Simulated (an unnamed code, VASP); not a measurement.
# CdSe (Cadmoselite): VASP beside the unnamed code, part 3 of 3

One calculation is typed for both programs; each brings its own data sets. How far apart do they land?  Valence electrons are named where the data sets of a main pair hold unlike numbers.

VASP 6.6.1 and the unnamed code.

So far. Step 2 (VASP: band structure, HSE03): The k-mesh is coarse for exact exchange; levels may shift by about 0.1 eV on a finer one. Spin-orbit coupling is off here; it would split degenerate levels, and it lifts a valence top of Se p states by about 0.1 eV. Step 4 (Comparison): The forces differ by 4.1 meV/Å r.m.s., which is 2.4 % of the r.m.s. force of 0.173 eV/Å (both taken over all components). Among the levels compared at these points, filled levels agree within 1 meV and empty ones within 18 meV.

The database entry behind the starting cell differs from later determinations by our own check (inner coordinate of an old entry), so it need not match the best structure at ambient conditions.

## 6. VASP: band structure, r2SCAN-EpsX with an exact-exchange share of 0.075

Level of this step: r2SCAN-EpsX, exact-exchange share 1/13.292; plane waves and PAW (Cd, Se) (VASP).

The same cell, functional, mesh and smearing now go to VASP, with its own data sets.

The run reads the wave functions of an earlier VASP run, which isn't shown here.

Contents of INCAR:

```
SYSTEM = CdSe
PREC = Accurate
ENCUT = 400
EDIFF = 1E-06
NELM = 100
ISMEAR = 0
SIGMA = 0.02
LREAL = .FALSE.
ALGO = Normal
LHFCALC = .TRUE.
AEXX = 0.075
METAGGA = R2SCAN
LASPH = .TRUE.
NBANDS = 24
PRECFOCK = Fast
HFRCUT = -1
LORBIT = 11
LWAVE = .FALSE.
LCHARG = .FALSE.
KPAR = 4
```

Contents of POSCAR:

```
CdSe
1.0
    4.3000000000      0.0000000000      0.0000000000
   -2.1500000000      3.7239092363      0.0000000000
    0.0000000000      0.0000000000      7.0200000000
Cd Se
2 2
Direct
    0.3333333333      0.6666666667      0.0000000000
    0.6666666667      0.3333333333      0.5000000000
    0.3333333333      0.6666666667      0.3850000000
    0.6666666667      0.3333333333      0.8850000000
```

Contents of KPOINTS:

```
Automatic mesh
0
Gamma
4 4 2
0 0 0
```

Contents of KPOINTS_OPT:

```
Line mode
6
Line-mode
Reciprocal
  0.00000000   0.00000000   0.00000000 GAMMA
  0.50000000   0.00000000   0.00000000 M

  0.50000000   0.00000000   0.00000000 M
  0.33333333   0.33333333   0.00000000 K

  0.33333333   0.33333333   0.00000000 K
  0.00000000   0.00000000   0.00000000 GAMMA

  0.00000000   0.00000000   0.00000000 GAMMA
  0.00000000   0.00000000   0.50000000 A

  0.00000000   0.00000000   0.50000000 A
  0.50000000   0.00000000   0.50000000 L

  0.50000000   0.00000000   0.50000000 L
  0.33333333   0.33333333   0.50000000 H

  0.33333333   0.33333333   0.50000000 H
  0.00000000   0.00000000   0.50000000 A

  0.50000000   0.00000000   0.50000000 L
  0.50000000   0.00000000   0.00000000 M

  0.33333333   0.33333333   0.00000000 K
  0.33333333   0.33333333   0.50000000 H
```

The projector-augmented-wave data sets are Cd and Se (PBE family, release 64).

Run with:

```console
> mpirun -np 8 vasp_std
```

Numbers of over 12 decimals in the logs are rounded to 6 here.

Log:

```text
[banner, memory and clock lines left out]
running    8 mpi-ranks, on    1 nodes
[...]
[... a notice as in an earlier step ...]

|                                                                             |
|               ----> ADVICE to this user running VASP <----                  |
|                                                                             |
|     You enforced a specific xc type in the INCAR file but a different       |
|     [... a line on the potential file left out ...]
|     I HOPE YOU KNOW WHAT YOU ARE DOING!                                     |
|                                                                             |

 LDA part: xc-table for (None), standard interpolation
 found WAVECAR, reading the header
 POSCAR, INCAR and KPOINTS ok, starting setup
[...]
HFRCUT set to (new)   9.505070
 reading WAVECAR
 the WAVECAR file was read successfully
 initial charge from wavefunction
 entering main loop
       N       E                     dE             d eps       ncg     rms          rms(c)
[...]
DAV:  10    -0.684407209984E+02   -0.11467E-05   -0.12478E-06   288   0.948E-03    0.177E-02
DAV:  11    -0.684407211389E+02   -0.14051E-06   -0.50531E-07   216   0.600E-03
   1 F= -.68440721E+02 E0= -.68440721E+02  d E =-.496360E-23
 Start KPOINTS_OPT (optional k-point list driver)
k-point batch [1-8\54]
       N       E                     dE             ncg
DAV:   1     0.178181673788E+03   -0.47414E+04      384
DAV:   2    -0.170045174717E+04   -0.18786E+04      448
DAV:   3    -0.180060872141E+04   -0.10016E+03      448
DAV:   4    -0.180173596868E+04   -0.11272E+01      456
DAV:   5    -0.180174345886E+04   -0.74902E-02      496
DAV:   6    -0.180174354609E+04   -0.87234E-04      488
DAV:   7    -0.180174354788E+04   -0.17869E-05      440
DAV:   8    -0.180174354793E+04   -0.54226E-07      368
[...]
k-point batch [49-54\54]
       N       E                     dE             ncg
DAV:   1     0.200091138354E+04   -0.60868E+04      288
DAV:   2     0.621215244103E+03   -0.13797E+04      328
DAV:   3     0.553522004908E+03   -0.67693E+02      376
DAV:   4     0.552881548804E+03   -0.64046E+00      320
DAV:   5     0.552877856861E+03   -0.36919E-02      352
DAV:   6     0.552877821756E+03   -0.35105E-04      336
DAV:   7     0.552877821184E+03   -0.57218E-06      288
```

Hardware: 8 MPI ranks of Intel Xeon 6975P-C (Granite Rapids), shared host.

OUTCAR, selected parts (step 6):

```text
 POSITION                                       TOTAL-FORCE (eV/Angst)
 -----------------------------------------------------------------------------------
     -0.00000      2.48261      0.00000        -0.000000      0.000000      0.299952
      2.15000      1.24130      3.51000         0.000000     -0.000000      0.299952
     -0.00000      2.48261      2.70270        -0.000000     -0.000000     -0.299952
      2.15000      1.24130      6.21270         0.000000     -0.000000     -0.299952
 -----------------------------------------------------------------------------------
    total drift:                               -0.000005      0.000001      0.006501

  FREE ENERGIE OF THE ION-ELECTRON SYSTEM (eV)
  ---------------------------------------------------
  free  energy   TOTEN  =       -68.4407211389 eV

  energy  without entropy=      -68.4407211389  energy(sigma->0) =      -68.44072114

[... 2 parts as in an earlier step ...]

[... 1 further part left out ...]
[key lines of the parts left out:]
E-fermi :   0.5338
```

The k-mesh is coarse for unscreened exact exchange, which converges slowly with it.

## 7. Side by side

What differs besides the data sets and the points named for the pairs above, as far as they apply: the data sets hold 72 valence electrons in the unnamed code (on its default PAW (the set named soft_2) files) and 36 in VASP; the cutoff is 500 eV in the unnamed code and 400 eV in VASP. Total energies have different zeros and are not compared.

Both answers:

```
                     quantity  unnamed  VASP  difference
gap over the path points (eV)   1.605  1.599      +0.006
```

Forces (eV/Å; atoms numbered as in POSCAR):

```
atom       unnamed x, y, z          VASP x, y, z
 Cd1   0.000, 0.000, 0.291   0.000, 0.000, 0.300
 Cd2   0.000, 0.000, 0.291   0.000, 0.000, 0.300
 Se3  0.000, 0.000, -0.291  0.000, 0.000, -0.300
 Se4  0.000, 0.000, -0.291  0.000, 0.000, -0.300
```

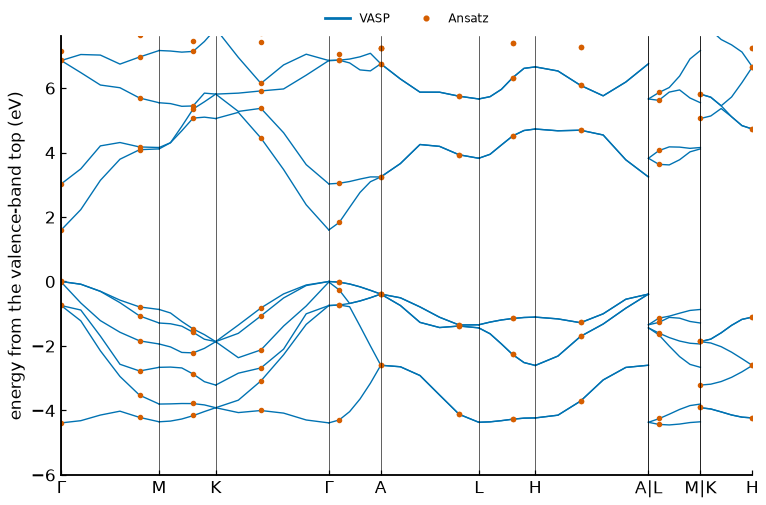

Bands from VASP (lines) and levels from the unnamed code (dots). Dots without a line are higher empty bands that the VASP plot leaves out.

Levels at points of the path, from each program's valence-band top (eV; 4 filled, then empty):

```
k (reciprocal lattice)                                 unnamed                                    VASP
     0.000 0.000 0.000    -0.74 -0.01 0.00 0.00 1.60 3.04 6.87    -0.75 -0.02 0.00 0.00 1.60 3.03 6.85
     0.400 0.000 0.000  -2.77 -1.83 -1.06 -0.78 4.09 4.18 5.69  -2.77 -1.84 -1.07 -0.79 4.09 4.17 5.69
     0.400 0.200 0.000  -2.86 -2.21 -1.57 -1.46 5.06 5.36 5.45  -2.87 -2.21 -1.57 -1.47 5.07 5.35 5.45
     0.200 0.200 0.000  -2.67 -2.12 -1.06 -0.81 4.45 5.37 5.92  -2.68 -2.12 -1.07 -0.82 4.45 5.37 5.91
     0.000 0.000 0.100  -0.73 -0.26 -0.02 -0.02 1.84 3.05 6.88  -0.73 -0.26 -0.02 -0.02 1.83 3.05 6.87
     0.000 0.000 0.500  -0.39 -0.39 -0.39 -0.39 3.25 3.25 6.74  -0.39 -0.39 -0.39 -0.39 3.24 3.24 6.75
     0.400 0.000 0.500  -1.37 -1.37 -1.34 -1.34 3.94 3.94 5.75  -1.38 -1.38 -1.35 -1.35 3.93 3.93 5.75
     0.400 0.200 0.500  -2.26 -2.26 -1.14 -1.14 4.52 4.52 6.33  -2.27 -2.27 -1.15 -1.15 4.52 4.52 6.32
     0.200 0.200 0.500  -1.70 -1.70 -1.27 -1.27 4.70 4.70 6.09  -1.70 -1.70 -1.28 -1.28 4.69 4.69 6.08
     0.500 0.000 0.400  -1.64 -1.59 -1.26 -1.13 3.64 4.07 5.62  -1.65 -1.60 -1.27 -1.14 3.63 4.06 5.62
```

The forces differ by 5.0 meV/Å r.m.s., which is 2.9 % of the r.m.s. force of 0.173 eV/Å (both taken over all components). Among the levels compared at these points, filled levels agree within 10 meV and empty ones within 16 meV.

## 8. Results

```yaml
largest_difference_of_a_filled_level_at_the_path_points_band_structure_hse03: 1.3 meV
largest_difference_of_a_filled_level_at_the_path_points_band_structure_r2scan_epsx_with_an_exact_exchange_share_of_0p075: 10 meV
```

In words: The largest difference of a filled level at the path points is 10 meV (band structure, r2SCAN-EpsX with an exact-exchange share of 0.075), within the 80 meV picked in this series as the mark of a large difference. The data sets hold unlike numbers of valence electrons (72 in the unnamed code and 36 in VASP), so part of the differences comes from the potentials. How closely two codes agree says nothing of how well the functional describes the real material.

[Lines on the potential files, build, host, timing and source positions are cut from VASP's logs without a mark.]

[Logs are printed without paths, hosts, clocks, repeated set-up lines and the standing remarks that a program may print on its own settings, such as how far it seeks lower states.]

[Hosts, paths, dates, database ids (printed as entryN), source tags and the programs' standing remarks are cut or masked in the printed files.]
